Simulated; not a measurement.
# C₆H₁₂O₃: a spread of methods and bases

How do the results and run time of C₆H₁₂O₃ respond when the settings are drawn wide?

Computed with an electronic-structure code, Gaussian basis. Level: the settings change from run to run.

## 1. The molecule

The structure was relaxed beforehand with PBE0-D4 in a triple-zeta def2 set.

SMILES `CCOCOC(=O)CC`, 21 atoms, charge 0, spin multiplicity 1.

Atoms are counted from 1 here; the program's logs count them from 0.

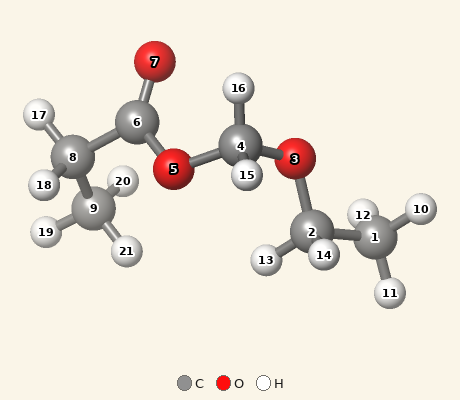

The geometry (carbon grey, oxygen red, hydrogen white); atoms are numbered from 1 in the order of the file.

## 2. BHLYP/cc-pVTZ-DK

Set apart from the defaults: density fitting with cc-pVTZ-jkfit, D3(BJ) dispersion.

File in.yaml:

```yaml
crystal:
  periodic: [false, false, false]
  atoms:
    - {symbol: C, position_ang: [2.177564, 1.357565, -1.926438]}
    - {symbol: C, position_ang: [1.005089, 1.531467, -0.997887]}
    - {symbol: O, position_ang: [-0.102799, 0.836068, -1.543322]}
    - {symbol: C, position_ang: [-1.266004, 0.975052, -0.825141]}
    - {symbol: O, position_ang: [-1.199822, 0.298952, 0.430456]}
    - {symbol: C, position_ang: [-1.570673, -1.001536, 0.437952]}
    - {symbol: O, position_ang: [-2.040759, -1.567333, -0.508195]}
    - {symbol: C, position_ang: [-1.295080, -1.624468, 1.776245]}
    - {symbol: C, position_ang: [0.200169, -1.835195, 1.992854]}
    - {symbol: H, position_ang: [1.947571, 1.753277, -2.917353]}
    - {symbol: H, position_ang: [3.050119, 1.885272, -1.535632]}
    - {symbol: H, position_ang: [2.430697, 0.300876, -2.029831]}
    - {symbol: H, position_ang: [1.237654, 1.140897, -0.000270]}
    - {symbol: H, position_ang: [0.746485, 2.594645, -0.886123]}
    - {symbol: H, position_ang: [-1.459693, 2.020689, -0.560565]}
    - {symbol: H, position_ang: [-2.071762, 0.551487, -1.422001]}
    - {symbol: H, position_ang: [-1.829995, -2.573614, 1.807934]}
    - {symbol: H, position_ang: [-1.695235, -0.970816, 2.555613]}
    - {symbol: H, position_ang: [0.380580, -2.312103, 2.957683]}
    - {symbol: H, position_ang: [0.620558, -2.476711, 1.215569]}
    - {symbol: H, position_ang: [0.735355, -0.884481, 1.978464]}
basis:
  gaussian: {orbitals: cc-pVTZ-DK, fitting: {mean_field: cc-pVTZ-jkfit}}
hamiltonian: {xc: {name: BHLYP}, dispersion: d3bj}
output: {forces: true}
```

Started as:

```bash
dft run in.yaml --threads 4 --pin off --events-out ev --progress --plain --max-ram 66560MiB --backend cuda --devices 0, --max-vram 37GiB
```

What it wrote (excerpt; [...] marks lines left out):

```text
Functional definition: BHLYP
  name "BHLYP"
  cite "Becke, J. Chem. Phys. 98, 1372 (1993) doi:10.1063/1.464304"
  cite "Becke, Phys. Rev. A 38, 3098 (1988) doi:10.1103/PhysRevA.38.3098"
  cite "Lee, Yang & Parr, Phys. Rev. B 37, 785 (1988) doi:10.1103/PhysRevB.37.785"
[...]
1071 factors; integrals over basis functions are off by at most 6.9e-1 eV
[...]
mean field -12563.39044814 eV, -461.6960831971 hartree, gradient 5.7e-5 eV, S^2 0.000000; 0 other end points of the search recorded, 0 dependent functions left out
[...]
reference -12563.39067970 eV, -461.6960917070 hartree; 36, 36 occupied and 402, 402 virtual orbitals, 1071 factors
Total energy: -12563.93961684 eV, -461.7162647749 hartree
Relativity: scalar
Atom 0 at     2.177564     1.357565    -1.926438 Å, force     0.174130    -0.029179    -0.140956 eV/Å
Atom 1 at     1.005089     1.531467    -0.997887 Å, force    -0.068697     0.080040     0.192404 eV/Å
Atom 2 at    -0.102799     0.836068    -1.543322 Å, force    -0.027895     0.186007     0.339813 eV/Å
Atom 3 at    -1.266004     0.975052    -0.825141 Å, force    -0.191524     0.076255    -0.067635 eV/Å
Atom 4 at    -1.199822     0.298952     0.430456 Å, force    -0.156203    -0.358825    -0.373597 eV/Å
Atom 5 at    -1.570673    -1.001536     0.437952 Å, force    -0.150898    -0.065730    -0.478312 eV/Å
Atom 6 at    -2.040759    -1.567333    -0.508195 Å, force     0.376871     0.472210     0.754100 eV/Å
Atom 7 at    -1.295080    -1.624468     1.776245 Å, force    -0.248271    -0.079379     0.104484 eV/Å
Atom 8 at     0.200169    -1.835195     1.992854 Å, force     0.248871    -0.026659     0.036316 eV/Å
Atom 9 at     1.947571     1.753277    -2.917353 Å, force     0.059072    -0.117502     0.290280 eV/Å
Atom 10 at     3.050119     1.885272    -1.535632 Å, force    -0.244157    -0.146284    -0.108785 eV/Å
Atom 11 at     2.430697     0.300876    -2.029831 Å, force    -0.082840     0.306183     0.030945 eV/Å
Atom 12 at     1.237654     1.140897    -0.000270 Å, force    -0.092552     0.119019    -0.341373 eV/Å
Atom 13 at     0.746485     2.594645    -0.886123 Å, force     0.078485    -0.355232    -0.047606 eV/Å
Atom 14 at    -1.459693     2.020689    -0.560565 Å, force     0.083007    -0.379402    -0.110770 eV/Å
Atom 15 at    -2.071762     0.551487    -1.422001 Å, force     0.302375     0.172974     0.245664 eV/Å
Atom 16 at    -1.829995    -2.573614     1.807934 Å, force     0.173348     0.290153    -0.008958 eV/Å
Atom 17 at    -1.695235    -0.970816     2.555613 Å, force     0.122244    -0.191930    -0.253696 eV/Å
Atom 18 at     0.380580    -2.312103     2.957683 Å, force    -0.061699     0.139868    -0.283911 eV/Å
Atom 19 at     0.620558    -2.476711     1.215569 Å, force    -0.127987     0.186752     0.222088 eV/Å
Atom 20 at     0.735355    -0.884481     1.978464 Å, force    -0.165677    -0.279341    -0.000496 eV/Å
Dipole moment:     0.283500     0.364185     0.440247 e Å
```

Run time: 7.5 s. Hardware: 1 × H100 (card shared with other runs) with 4 threads of AMD EPYC 7R13, shared host.

Largest force 0.966 eV/Å, dipole 3.06 D.

## 3. wPBEh/def2-mTZVPP

Options: finite nuclei, a point charge of -1.00 e beside it.

in.yaml, as its differences from that of step 2:

```diff
@@ -25,4 +25,4 @@
 basis:
-  gaussian: {orbitals: cc-pVTZ-DK, fitting: {mean_field: cc-pVTZ-jkfit}}
-hamiltonian: {xc: {name: BHLYP}, dispersion: d3bj}
+  gaussian: {orbitals: def2-mTZVPP, nuclear_model: gaussian, point_charges: [{charge: -1.00, position_ang: [5.946, -0.538, 0.317]}]}
+hamiltonian: {xc: {name: wPBEh}}
 output: {forces: true}
```

Started as:

```bash
dft run in.yaml --threads 4 --pin off --events-out ev --progress --plain --max-ram 66560MiB --backend cpu
```

What it wrote (excerpt; [...] marks lines left out):

```text
Functional definition: wPBEh
  name "wPBEh"
  cite "Heyd, Scuseria & Ernzerhof, J. Chem. Phys. 118, 8207 (2003) doi:10.1063/1.1564060"
  cite "Krukau, Vydrov, Izmaylov & Scuseria, J. Chem. Phys. 125, 224106 (2006) doi:10.1063/1.2404663"
  cite "Heyd & Scuseria, J. Chem. Phys. 120, 7274 (2004) doi:10.1063/1.1668634"
  cite "Ernzerhof & Perdew, J. Chem. Phys. 109, 3313 (1998) doi:10.1063/1.476928"
  cite "Perdew, Burke & Ernzerhof, Phys. Rev. Lett. 77, 3865 (1996) doi:10.1103/PhysRevLett.77.3865"
  parent pbe
[...]
2277 factors; integrals over basis functions are off by at most 1.2e-3 eV
164 factors; integrals over basis functions are off by at most 2.5e-7 eV
[...]
mean field -12550.54685697 eV, -461.2240899275 hartree, gradient 1.3e-5 eV, S^2 0.000000; 0 other end points of the search recorded, 0 dependent functions left out
[...]
Atom 11 at     2.430697     0.300876    -2.029831 Å, force     0.088368     0.045793     0.068715 eV/Å
Atom 12 at     1.237654     1.140897    -0.000270 Å, force     0.038340    -0.011288    -0.045073 eV/Å
Atom 13 at     0.746485     2.594645    -0.886123 Å, force    -0.051679     0.035342    -0.010374 eV/Å
Atom 14 at    -1.459693     2.020689    -0.560565 Å, force    -0.003409     0.033754     0.023028 eV/Å
Atom 15 at    -2.071762     0.551487    -1.422001 Å, force    -0.037449    -0.014767    -0.008906 eV/Å
Atom 16 at    -1.829995    -2.573614     1.807934 Å, force    -0.030719    -0.029823    -0.003973 eV/Å
Atom 17 at    -1.695235    -0.970816     2.555613 Å, force    -0.016361     0.019201     0.021873 eV/Å
Atom 18 at     0.380580    -2.312103     2.957683 Å, force     0.009417    -0.005075     0.015183 eV/Å
Atom 19 at     0.620558    -2.476711     1.215569 Å, force     0.039534     0.026522     0.013558 eV/Å
Atom 20 at     0.735355    -0.884481     1.978464 Å, force     0.042118    -0.038571    -0.012271 eV/Å
Dipole moment:     0.569048     0.345561     0.450172 e Å
```

It took 11 s on 4 threads of AMD EPYC 7R13, shared host.

Largest force 0.427 eV/Å, dipole 3.86 D.

## 4. wB97M-V/pcseg-2

Set apart from the defaults: a grid of angular degree 47.

in.yaml, as its differences from that of step 3:

```diff
@@ -25,4 +25,4 @@
 basis:
-  gaussian: {orbitals: def2-mTZVPP, nuclear_model: gaussian, point_charges: [{charge: -1.00, position_ang: [5.946, -0.538, 0.317]}]}
-hamiltonian: {xc: {name: wPBEh}}
+  gaussian: {orbitals: pcseg-2, final_grid: {core_spheres: 20, valence_spheres: 16, degree: 47}}
+hamiltonian: {xc: {name: wB97M-V}}
 output: {forces: true}
```

Started as:

```bash
dft run in.yaml --threads 4 --pin off --events-out ev --progress --plain --max-ram 66560MiB --backend cuda --devices 0, --max-vram 37GiB
```

What it wrote (excerpt; [...] marks lines left out):

```text
Functional definition: wB97M-V
  name "wB97M-V"
  cite "Mardirossian & Head-Gordon, J. Chem. Phys. 144, 214110 (2016) doi:10.1063/1.4952647"
  cite "Becke, J. Chem. Phys. 107, 8554 (1997) doi:10.1063/1.475007"
  cite "Vydrov & Van Voorhis, J. Chem. Phys. 133, 244103 (2010) doi:10.1063/1.3521275"
  # Of w^i u^j: cxij and so on, Table III.
[...]
  gx(w, u) = 1 - cx + cx01*u + cx10*w
  gss(w, u) = css00 + css04*u^4 + css10*w + css20*w^2 + css43*w^4*u^3
  gos(w, u) = cos00 + cos10*w + (cos20 + cos21*u)*w^2 + (cos60 + cos61*u)*w^6
[...]
      + integral(e_c_pw_mod_opposite_spin*gos(b97_w_opposite, b97_u_opposite)) + vv10(b, c)
2046 factors; their error is unknown
576 factors; integrals over basis functions are off by at most 5.4e-6 eV
[...]
Atom 11 at     2.430697     0.300876    -2.029831 Å, force    -0.029852     0.099177     0.013228 eV/Å
Atom 12 at     1.237654     1.140897    -0.000270 Å, force    -0.026337     0.035887    -0.101197 eV/Å
Atom 13 at     0.746485     2.594645    -0.886123 Å, force     0.019184    -0.111314    -0.014772 eV/Å
Atom 14 at    -1.459693     2.020689    -0.560565 Å, force     0.028403    -0.115918    -0.039178 eV/Å
Atom 15 at    -2.071762     0.551487    -1.422001 Å, force     0.092103     0.069232     0.075027 eV/Å
Atom 16 at    -1.829995    -2.573614     1.807934 Å, force     0.052580     0.093018    -0.004250 eV/Å
Atom 17 at    -1.695235    -0.970816     2.555613 Å, force     0.034006    -0.061794    -0.087109 eV/Å
Atom 18 at     0.380580    -2.312103     2.957683 Å, force    -0.015120     0.049348    -0.097876 eV/Å
Atom 19 at     0.620558    -2.476711     1.215569 Å, force    -0.038706     0.055772     0.067112 eV/Å
Atom 20 at     0.735355    -0.884481     1.978464 Å, force    -0.048952    -0.080283     0.002823 eV/Å
Dipole moment:     0.290846     0.363942     0.436073 e Å
```

It took 10 s on 1 × H100 (card shared with other runs) with 4 threads of AMD EPYC 7R13, shared host.

Largest force 0.400 eV/Å, dipole 3.07 D.

## 5. wB97/x2c-TZVPPall

in.yaml, as its differences from that of step 4:

```diff
@@ -25,4 +25,4 @@
 basis:
-  gaussian: {orbitals: pcseg-2, final_grid: {core_spheres: 20, valence_spheres: 16, degree: 47}}
-hamiltonian: {xc: {name: wB97M-V}}
+  gaussian: {orbitals: x2c-TZVPPall}
+hamiltonian: {xc: {name: wB97}}
 output: {forces: true}
```

The command is unchanged.

What it wrote (excerpt; [...] marks lines left out):

```text
Functional definition: wB97
  name "wB97"
  cite "Chai & Head-Gordon, J. Chem. Phys. 128, 084106 (2008) doi:10.1063/1.2834918"
  cite "Becke, J. Chem. Phys. 107, 8554 (1997) doi:10.1063/1.475007"
[...]
  # The coefficients of nought are those of the uniform gas.
[...]
      + integral(e_c_pw_opposite_spin*poly(b97_u_opposite, 1, cos1, cos2, cos3, cos4))
2241 factors; their error is unknown
705 factors; integrals over basis functions are off by at most 1.9e-5 eV
[...]
mean field -12569.11518117 eV, -461.9064632558 hartree, gradient 8.7e-5 eV, S^2 0.000000; 0 other end points of the search recorded, 0 dependent functions left out
[...]
reference -12569.11516696 eV, -461.9064627334 hartree; 36, 36 occupied and 411, 411 virtual orbitals, 2241 factors
Total energy: -12569.11516696 eV, -461.9064627334 hartree
Relativity: scalar
[...]
Atom 11 at     2.430697     0.300876    -2.029831 Å, force    -0.010202     0.007723     0.003625 eV/Å
Atom 12 at     1.237654     1.140897    -0.000270 Å, force    -0.012015    -0.020469     0.016294 eV/Å
Atom 13 at     0.746485     2.594645    -0.886123 Å, force    -0.012409    -0.006687    -0.006901 eV/Å
Atom 14 at    -1.459693     2.020689    -0.560565 Å, force     0.013219     0.020781    -0.009408 eV/Å
Atom 15 at    -2.071762     0.551487    -1.422001 Å, force    -0.021051     0.007043    -0.005854 eV/Å
Atom 16 at    -1.829995    -2.573614     1.807934 Å, force     0.002463     0.000049    -0.000339 eV/Å
Atom 17 at    -1.695235    -0.970816     2.555613 Å, force    -0.000153    -0.009896    -0.021949 eV/Å
Atom 18 at     0.380580    -2.312103     2.957683 Å, force     0.004109     0.007315    -0.012261 eV/Å
Atom 19 at     0.620558    -2.476711     1.215569 Å, force    -0.002096    -0.001918    -0.002977 eV/Å
Atom 20 at     0.735355    -0.884481     1.978464 Å, force     0.002868     0.017867    -0.003079 eV/Å
Dipole moment:     0.286552     0.365933     0.429328 e Å
```

Run time: 9 s. Hardware: 1 × H100 (card shared with other runs) with 4 threads of AMD EPYC 7R13, shared host.

Largest force 0.320 eV/Å, dipole 3.04 D.

## 6. r2SCAN50/6-31G

Set apart from the defaults: density fitting with def2-universal-jkfit.

in.yaml, as its differences from that of step 5:

```diff
@@ -25,4 +25,4 @@
 basis:
-  gaussian: {orbitals: x2c-TZVPPall}
-hamiltonian: {xc: {name: wB97}}
+  gaussian: {orbitals: 6-31G, fitting: {mean_field: def2-universal-jkfit}}
+hamiltonian: {xc: {name: r2SCAN50}}
 output: {forces: true}
```

Started as:

```bash
dft run in.yaml --threads 4 --pin off --events-out ev --progress --plain --max-ram 66560MiB --backend cpu
```

What it wrote (excerpt; [...] marks lines left out):

```text
Functional definition: r2SCAN50
  name "r2SCAN50"
  cite "Bursch, Neugebauer, Ehlert & Grimme, J. Chem. Phys. 156, 134105 (2022) doi:10.1063/5.0086040"
  cite "Furness, Kaplan, Ning, Perdew & Sun, J. Phys. Chem. Lett. 11, 8208 (2020) doi:10.1021/acs.jpclett.0c02405"
  cite "Furness, Kaplan, Ning, Perdew & Sun, J. Phys. Chem. Lett. 11, 9248 (2020) doi:10.1021/acs.jpclett.0c03077"
  parent r2scan
[...]
897 factors; integrals over basis functions are off by at most 4.1e-2 eV
[...]
mean field -12544.56170578 eV, -461.0041396781 hartree, gradient 1.4e-5 eV, S^2 0.000000; 0 other end points of the search recorded, 0 dependent functions left out
[...]
reference -12544.56171107 eV, -461.0041398724 hartree; 36, 36 occupied and 69, 69 virtual orbitals, 897 factors
Total energy: -12544.56171107 eV, -461.0041398724 hartree
[...]
Atom 11 at     2.430697     0.300876    -2.029831 Å, force    -0.092916     0.250602     0.022625 eV/Å
Atom 12 at     1.237654     1.140897    -0.000270 Å, force    -0.097628     0.097334    -0.275871 eV/Å
Atom 13 at     0.746485     2.594645    -0.886123 Å, force     0.059982    -0.278087    -0.031581 eV/Å
Atom 14 at    -1.459693     2.020689    -0.560565 Å, force     0.053223    -0.369097    -0.080356 eV/Å
Atom 15 at    -2.071762     0.551487    -1.422001 Å, force     0.284820     0.136524     0.185881 eV/Å
Atom 16 at    -1.829995    -2.573614     1.807934 Å, force     0.133083     0.195200    -0.004104 eV/Å
Atom 17 at    -1.695235    -0.970816     2.555613 Å, force     0.096211    -0.145075    -0.201579 eV/Å
Atom 18 at     0.380580    -2.312103     2.957683 Å, force    -0.051296     0.101623    -0.211886 eV/Å
Atom 19 at     0.620558    -2.476711     1.215569 Å, force    -0.093416     0.130276     0.170677 eV/Å
Atom 20 at     0.735355    -0.884481     1.978464 Å, force    -0.142955    -0.189405    -0.001143 eV/Å
Dipole moment:     0.291819     0.403790     0.484514 e Å
```

It took 3.4 s on 4 threads of AMD EPYC 7R13, shared host.

Largest force 2.070 eV/Å, dipole 3.34 D.

## 7. PBE0-DH/def2-TZVPP

This run has coordinates scaled by 1.05.

File in.yaml:

```yaml
crystal:
  periodic: [false, false, false]
  atoms:
    - {symbol: C, position_ang: [2.286442, 1.425443, -2.022760]}
    - {symbol: C, position_ang: [1.055343, 1.608041, -1.047782]}
    - {symbol: O, position_ang: [-0.107938, 0.877871, -1.620488]}
    - {symbol: C, position_ang: [-1.329304, 1.023805, -0.866399]}
    - {symbol: O, position_ang: [-1.259813, 0.313900, 0.451978]}
    - {symbol: C, position_ang: [-1.649207, -1.051613, 0.459849]}
    - {symbol: O, position_ang: [-2.142797, -1.645699, -0.533605]}
    - {symbol: C, position_ang: [-1.359834, -1.705691, 1.865057]}
    - {symbol: C, position_ang: [0.210178, -1.926955, 2.092497]}
    - {symbol: H, position_ang: [2.044950, 1.840941, -3.063221]}
    - {symbol: H, position_ang: [3.202625, 1.979536, -1.612413]}
    - {symbol: H, position_ang: [2.552232, 0.315920, -2.131322]}
    - {symbol: H, position_ang: [1.299537, 1.197942, -0.000284]}
    - {symbol: H, position_ang: [0.783810, 2.724378, -0.930429]}
    - {symbol: H, position_ang: [-1.532678, 2.121724, -0.588593]}
    - {symbol: H, position_ang: [-2.175350, 0.579061, -1.493101]}
    - {symbol: H, position_ang: [-1.921495, -2.702294, 1.898330]}
    - {symbol: H, position_ang: [-1.779997, -1.019357, 2.683394]}
    - {symbol: H, position_ang: [0.399609, -2.427708, 3.105567]}
    - {symbol: H, position_ang: [0.651586, -2.600547, 1.276348]}
    - {symbol: H, position_ang: [0.772123, -0.928705, 2.077388]}
basis:
  gaussian: {orbitals: def2-TZVPP}
hamiltonian: {xc: {name: PBE0-DH}}
output: {forces: true}
```

Started as:

```bash
dft run in.yaml --threads 4 --pin off --events-out ev --progress --plain --max-ram 66560MiB --backend cuda --devices 0, --max-vram 37GiB
```

What it wrote (excerpt; [...] marks lines left out):

```text
Functional definition: PBE0-DH
  name "PBE0-DH"
  cite "Brémond & Adamo, J. Chem. Phys. 135, 024106 (2011) doi:10.1063/1.3604569"
  cite "Perdew, Burke & Ernzerhof, Phys. Rev. Lett. 77, 3865 (1996) doi:10.1103/PhysRevLett.77.3865"
[...]
2715 factors; integrals over basis functions are off by at most 1.1e-3 eV
[...]
mean field -12541.33389632 eV, -460.8855198684 hartree, gradient 2.9e-6 eV, S^2 0.000000; 0 other end points of the search recorded, 0 dependent functions left out
9 core orbitals not correlated: weight in the atoms' cores, before any rotation towards them, 1.000 or more for the frozen orbitals, at most 0.000 for the correlated occupied ones
reference -12541.33392518 eV, -460.8855209289 hartree; 27, 27 occupied and 411, 411 virtual orbitals, 2715 factors
second order -58.36503898 eV of doubles, -0.00000000 eV of singles
[...]
Atom 11 at     2.552232     0.315920    -2.131322 Å, force    -0.453423     1.710267     0.200876 eV/Å
Atom 12 at     1.299537     1.197942    -0.000284 Å, force    -0.435400     0.551275    -1.681708 eV/Å
Atom 13 at     0.783810     2.724378    -0.930429 Å, force     0.370033    -1.747866    -0.260431 eV/Å
Atom 14 at    -1.532678     2.121724    -0.588593 Å, force     0.426191    -1.794911    -0.334770 eV/Å
Atom 15 at    -2.175350     0.579061    -1.493101 Å, force     1.466861     0.584578     1.008742 eV/Å
Atom 16 at    -1.921495    -2.702294     1.898330 Å, force     0.896294     1.555447    -0.135351 eV/Å
Atom 17 at    -1.779997    -1.019357     2.683394 Å, force     0.680457    -1.010579    -1.312487 eV/Å
Atom 18 at     0.399609    -2.427708     3.105567 Å, force    -0.381966     0.771882    -1.547992 eV/Å
Atom 19 at     0.651586    -2.600547     1.276348 Å, force    -0.746433     1.042157     1.235821 eV/Å
Atom 20 at     0.772123    -0.928705     2.077388 Å, force    -0.937737    -1.515038     0.006654 eV/Å
Dipole moment:     0.314320     0.375463     0.449766 e Å
```

It took 12 s on 1 × H100 (card shared with other runs) with 4 threads of AMD EPYC 7R13, shared host; peak host memory 2.7 GiB.

Largest force 5.187 eV/Å, dipole 3.19 D.

(Continued in part 2 of 2.)
